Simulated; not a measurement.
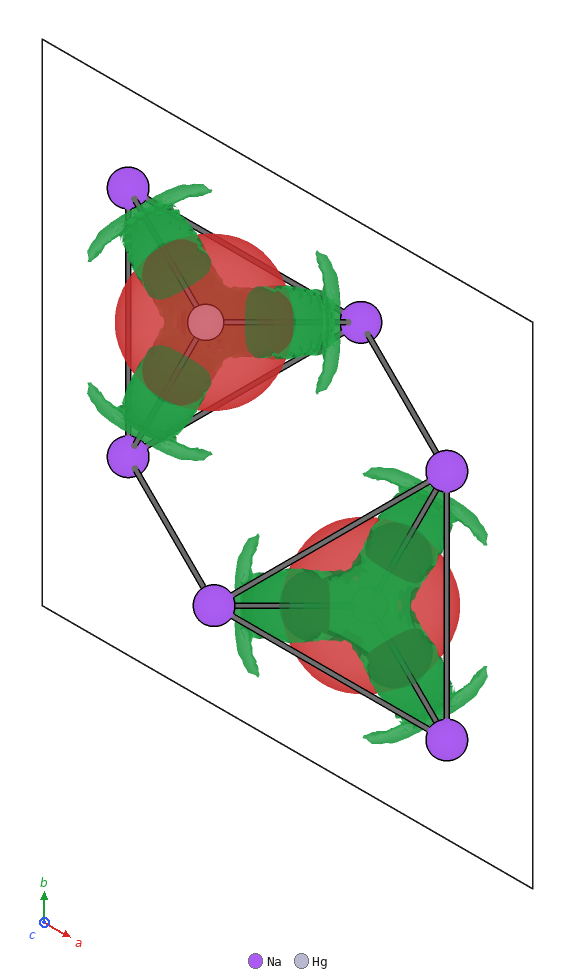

Figure 1: Na$_{3}$Hg. Density of the crystal less the densities of its Na sublattice and of the rest (Hg), each computed alone with the atoms in place (the rest without spin, the Na sublattice without): green surfaces at +0.01 and red ones at −0.01 e/Å³, in the conventional cell seen along the c axis (the regions close to the nuclei are left out). Cores are masked to 1.0 Å (Na) and 0.9 Å (Hg).

Space group P6_3/mmc. The cell comes from a database of computed structures, not from a measurement.

Level of theory: DFT PBE, scalar-relativistic, plane waves, PAW.

Core electrons are frozen (PAW), so the fields are smoothed inside the atomic spheres.

> How does charge move when the Na sublattice is put in?

Over the whole cell, outside the masked cores, the largest gain, 0.011 e/Å³, lies 1.6 Å from a mercury nucleus and 1.7 Å from a sodium one, and the largest loss lies at the edge of the masked core of Hg.
About 0.1 e is rearranged for each Na atom.

> How much energy binds the Na sublattice to the rest, with both frozen?

E(crystal) − E(Na sublattice) − E(rest) is −0.4 eV for each Na atom (negative: bound). The references are the frozen sublattices, not the elements, so this isn't a formation energy. A moment in a sublattice run without spin would make it less negative.

Timing: 3 timed runs behind this (inputs of 2 to 8 atoms) took 10 to 53 s of wall time each, on 2 threads of Arm Neoverse N1. Launch command: `dft run input.yaml --threads 2 --pin off --max-ram 4096MiB --backend cpu --events-out ev --progress --plain --runs-dir out`. The hosts were shared, and the program was a development build.
